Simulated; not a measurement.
Single-point calculation of C₁₂O (part 1 of 3)

- system: C₁₂O (slab, 13 atoms in the cell)
- method: DFT PBEsol, scalar-relativistic, plane waves, PAW, spin-polarised

The structure derives from an entry of the Crystallography Open Database. It belongs to a series of runs on one base structure; here: O lifted by +0.30 A from its best place. Figures and captions count atoms from 1; the log counts them from 0 in places.

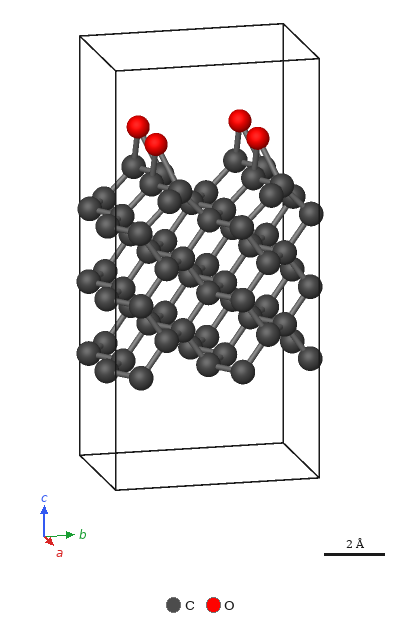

*The structure as given in the input (ball-and-stick view of the 2 × 2 repeat of the cell, with the vacuum cut short, seen slightly off an axis). An atom can appear more than once, as a periodic image.*

Near neighbours in the periodic cell (some may lie outside the picture): C has 3 C at 1.54 Å; C has 4 C at 1.47 to 1.59 Å; C has 3 C at 1.43 to 1.47 Å and 1 O at 1.66 to 1.80 Å; O has 2 C at 1.66 to 1.80 Å.

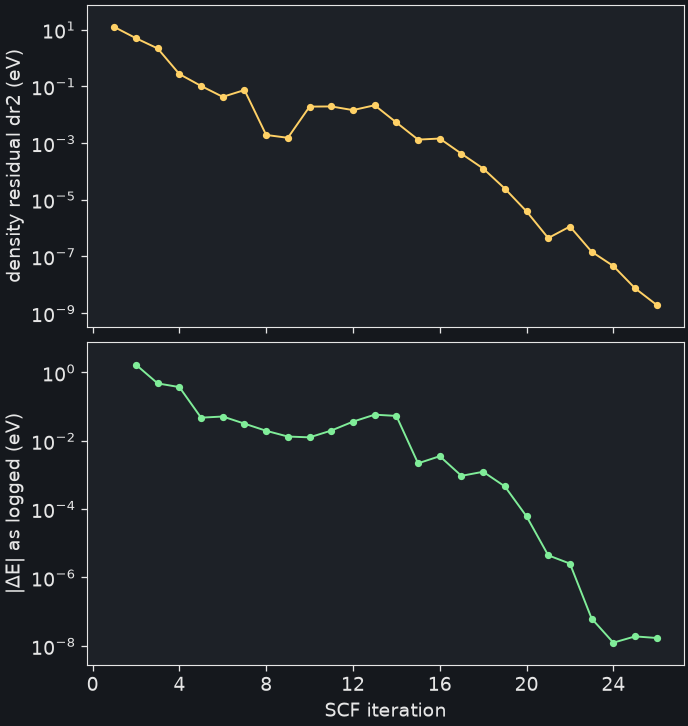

*Convergence of the self-consistent field: density residual dr2 and size of the energy change against the SCF iteration.*

The residual falls unevenly and jumps up by a factor of two or more 2 times on the way down.

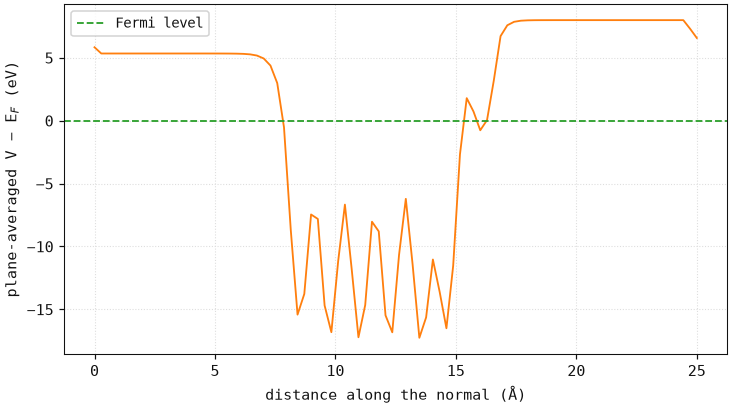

*Plane average of the electrostatic potential energy of an electron across the cell, from the Fermi level.*

The vacuum level lies 7.99 eV above the Fermi level on the upper side and 5.34 eV on the lower.

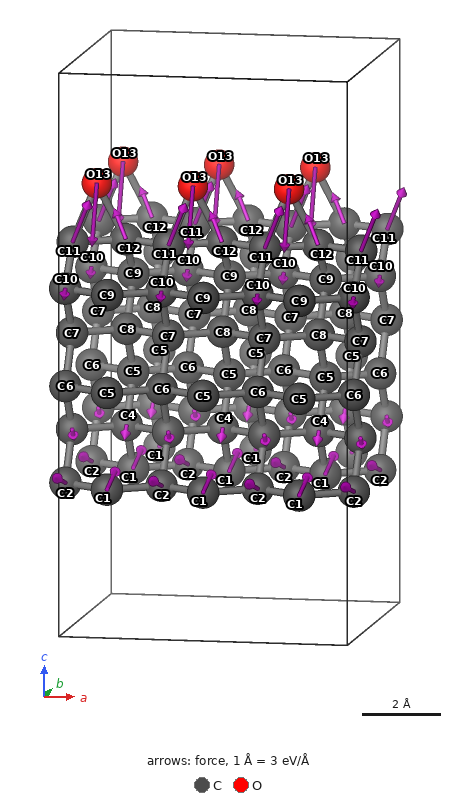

*Forces on the atoms as pink arrows (ball-and-stick view of the 3 × 2 repeat of the cell, with the vacuum cut short, seen slightly off an axis; atoms are numbered from 1 in the order of the input); the smallest are left out.*

The largest act on O13 (5.43 eV/Å); C11 (4.85 eV/Å); C1 (4.18 eV/Å); C2 (4.17 eV/Å), among others. The geometry is not a stationary point of this energy.

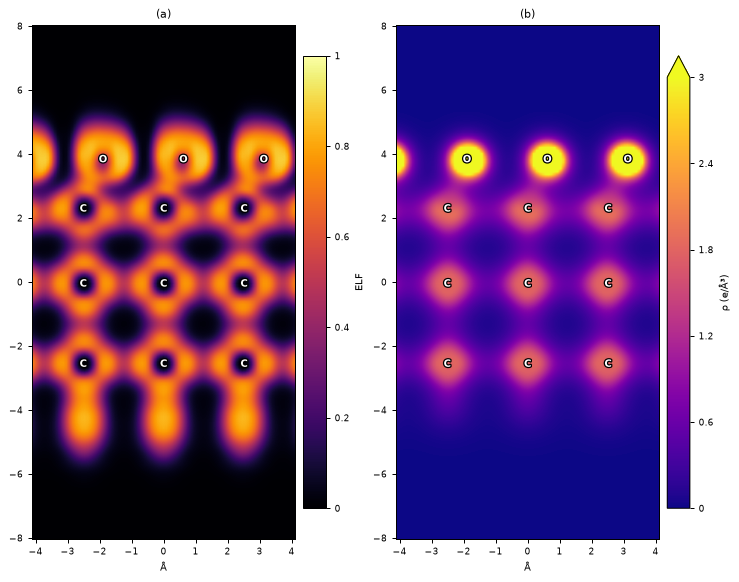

*(a) electron localisation function; (b) valence electron density on the (010) plane of the calculation cell, a cut from vacuum to vacuum.*

Atoms in the plane: C and O. C–O (1.66 Å): ρ is about 1.1 e/Å³ halfway; the ELF peaks at about 0.70 between the atoms. The density dies away to nearly zero in the vacuum. The fields are those of the smooth PAW valence density.

The input that produced these results follows, with the program's output.

## Input
```yaml
crystal:
  lattice:
    - [2.5129226041, 0.0, 0.0]
    - [0.0, 3.5538092279, 0.0]
    - [0.0, 0.0, 25.2823065103]
  atoms:
    - { symbol: C, position: [0.5, 0.0, 0.3362035025] }
    - { symbol: C, position: [0.0, 0.25, 0.3362035025] }
    - { symbol: C, position: [0.0, 0.5, 0.3859007602] }
    - { symbol: C, position: [0.5, 0.75, 0.3859007602] }
    - { symbol: C, position: [0.5, 0.0, 0.4355980179] }
    - { symbol: C, position: [0.0, 0.25, 0.4355980179] }
    - { symbol: C, position: [0.0, 0.5012213661, 0.4850750696] }
    - { symbol: C, position: [0.5, 0.7487786339, 0.4850750696] }
    - { symbol: C, position: [0.5, 0.0097937657, 0.5360759099] }
    - { symbol: C, position: [0.0, 0.2402062343, 0.5360759099] }
    - { symbol: C, position: [0.0, 0.5296167304, 0.5777788143] }
    - { symbol: C, position: [0.5, 0.7203832696, 0.5777788143] }
    - { symbol: O, position: [0.25, 0.5296167304, 0.6387431445], spin: 2.0 }
basis:
  ecutwfc: 420
kpoints:
  mp_grid: { grid: [11, 8, 1] }
hamiltonian:
  xc: pbesol
scf:
  occupations: { method: gaussian, width: 0.05 }
output:
  forces: true
  stress: true
  eigenvalues: true
  populations: true
  write_density: true
  write_potential: true
  elf: true
  volumetric_format: npy
magnetization:
  spin_polarized: true
efield:
  axis: 3
  dipole_correction: true
  ramp_width: 0.04
```

Launched with:
```bash
dft run input.yaml --threads 2 --pin off --max-ram 5120MiB --backend cpu --events-out ev --progress --plain --runs-dir out
```

## The program's output
```
Engine: dft, aarch64-unknown-linux-gnu
Pseudopotentials: kind: paw
Pseudopotential: C, paw, valence charge 4, recommended cutoff 420 eV (normal), C.paw
Pseudopotential: O, paw, valence charge 6, recommended cutoff 420 eV (normal), O.paw
Functional definition: PBEsol
  exchange = pbesol_x
  correlation = pbesol_c
Crystal: 13 atoms, lattice volume = 225.782 Å³
Basis set: ecut = 420 eV, 4403 PW (Γ), exchange–correlation on 36×48×360 points (8 copies of the dense FFT grid, shifted against one another)
Bands: 41, of which v1, the nominal top of the filled ones, is band 27 counted from 1 (26 counted from 0)
Symmetry: 1 space group operations
k-points: 45 of 88 (time reversal used)
Non-local potential: C, projectors of the file, l = 0: 2, l = 1: 2, l = 2: 1
Non-local potential: O, projectors of the file, l = 0: 2, l = 1: 2, l = 2: 1
PAW form: soft (Blöchl's): semilocal exchange-correlation on the pseudo side does not see the compensation charge
PAW frozen core: C, regenerated for the run's functional, and the local potential with it (the file was generated under x = pbe(κ = 0.804, μ = 0.2195149727645171), c = pbe(β = 0.06672455060314922))
PAW frozen core: O, regenerated for the run's functional, and the local potential with it (the file was generated under x = pbe(κ = 0.804, μ = 0.2195149727645171), c = pbe(β = 0.06672455060314922))
PAW one-centre angular grid: C, 110 points (default); XC on 64 Gauss nodes
PAW one-centre angular grid: O, 110 points (default); XC on 64 Gauss nodes
Initial density: superposition of atomic densities (neutral atoms: chi_scale 0, normalization atom)
Starting moments: Σ|m| = 2 μB on 1 of 13 sites
Initial wavefunctions: pseudopotential atomic-orbital guess
Functional: x = pbesol(κ = 0.804, μ = 0.12345679012345678), c = pbesol(β = 0.046)
```

Run time: the PBEsol single point behind this (13 atoms in its input) took 1.7 min of wall time on 2 threads of Arm Neoverse V2, with a peak memory of 0.84 GiB. The host was shared, and the program was a development build.
